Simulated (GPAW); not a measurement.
# The band structure of SrMg₂Sb₂

SrMg₂Sb₂ (space group P3̄m1, No. 164), with a = 4.700 Å and c = 7.830 Å. The plot shows bands calculated in GPAW with the LDA functional (a plane-wave cutoff of 450 eV). Dots are the computed points. Zero is the top of the valence band.

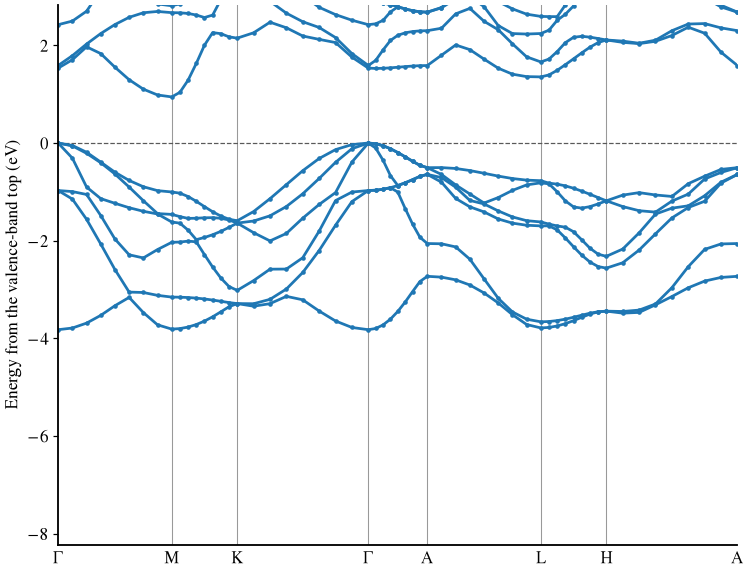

Along this path the valence-band top lies at Γ and the conduction-band bottom at M. The gap between them is 0.94 eV and indirect; the smallest vertical gap is 1.53 eV, at Γ. The uppermost set of filled bands, six in number, spans 3.8 eV on these lines. LDA as a rule gives too small a gap, so the measured one is probably larger. Spin–orbit coupling is left out; with Sb in the crystal it would split and shift some of these bands, gaps included.

Wall times in the study that this comes from, which may hold more runs than are used here (GPAW, LDA, SrMg2Sb2, 5 atoms, cutoff 450 eV), all on 4 MPI ranks of Arm Neoverse V1, shared host:

| run | k-mesh | wall time |
| --- | --- | --- |
| SCF | 6×6×4 | 59 s |
| bands | – | 1.9 min |

Each time is that of one step. Some steps read the files of earlier runs, which need not all be listed here.
